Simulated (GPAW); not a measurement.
# A resonance of the S K edge of CdS (Greenockite, P6_3mc) against bond length

The cell was scaled uniformly, with the atoms at fixed fractional places, and the S K spectrum of atom 3 (1 Cd at 2.53 Å and 3 Cd at 2.54 Å (tetrahedral, site symmetry 3m) at V × 1) was computed each time (GPAW, LDA, full core hole (charged cell), 12-atom cell with 7.2 Å between holes, 4×4×4 k points, dipole transitions, Gaussian full width 0.9 eV up to 4 eV, rising linearly to 3.5 eV at 25 eV). One of the maxima over 12 eV that can be followed through the series is drawn at random; its energy counts from each run's own zero, the lowest empty level, and is refined by a parabola through three grid points.

| volume | nearest distance R (Å) | maximum (eV) |
| --- | --- | --- |
| V × 0.94 | 2.475 | 14.12 |
| V × 0.97 | 2.501 | 14.02 |
| V × 1 | 2.526 | 13.93 |
| V × 1.03 | 2.551 | ? |
| V × 1.06 | 2.576 | 13.76 |

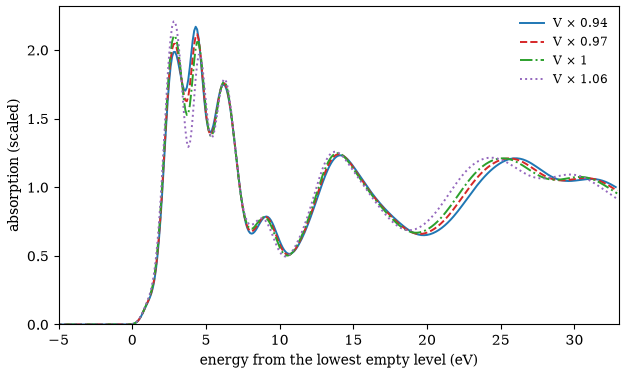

The spectra of the runs whose value is given.

The database entry behind the starting cell differs from later determinations by our own check (about 0.35 % long), so it need not match the best structure at ambient conditions.

Question: A scattering resonance should follow E = a + b/R². Fit this to the given rows and predict the maximum at V × 1.03.

With x = 1/R²: 0.16325, 0.15987, 0.15672 and 0.15070 Å⁻², mean 0.15764; the mean of E is 13.957 eV. Σ(x − x̄)(E − Ē) = 0.002447 and Σ(x − x̄)² = 8.545e-05, so b = 28.6 eV Å² and a = 13.957 − 28.6 × 0.15764 = 9.44 eV. The line passes the given rows within 0.00 eV. At R = 2.551 Å, x = 0.15367 and E = 13.84 eV. The run gives 13.84 eV: the interpolation misses by +0.00 eV, against a total move of 0.36 eV over the series. The offset a shouldn't be read as the rule's energy origin: the zero itself moves with volume. Over so small a range of R any smooth trend fits this form. The mesh is coarse (0.26 Å⁻¹ between points), so small maxima may be mesh ripples. Lifetime broadening is put in by hand, and intensities beyond about 20 eV depend on it and on the partial waves.

Measured cost of this study's runs, whether or not they are used above (GPAW, LDA, CdS, cutoff 430 eV), all on 4 MPI ranks of AMD EPYC 7R13 (Zen 3), shared host:

| run | atoms | k-mesh | spectrum's k-mesh | empty bands | core hole | wall time |
| --- | --- | --- | --- | --- | --- | --- |
| SCF | 4 | 7×7×4 | – | – | – | 12 s |
| core-level spectrum | 12 | 3×3×3 | 4×4×4 | 182 | FCH | 3.3 min |
| core-level spectrum | 12 | 3×3×3 | 4×4×4 | 171 | FCH | 3 min |
| core-level spectrum | 12 | 3×3×3 | 4×4×4 | 176 | FCH | 3.2 min |
| core-level spectrum | 12 | 3×3×3 | 4×4×4 | 187 | FCH | 3.4 min |
| core-level spectrum | 12 | 3×3×3 | 4×4×4 | 192 | FCH | 3.5 min |

[Hosts, paths, dates, database ids (printed as entryN), source tags and the programs' standing remarks are cut or masked in the printed files.]

[Lists of maxima count a maximum above −3 eV only where it reaches 4 % of the highest in the window and stands out from its surroundings by 2 % of it (1.5 % where it reaches 55 %); shoulders and weaker maxima are passed over, and of the rest the first, up to two pre-edge ones and the few strongest are named.]
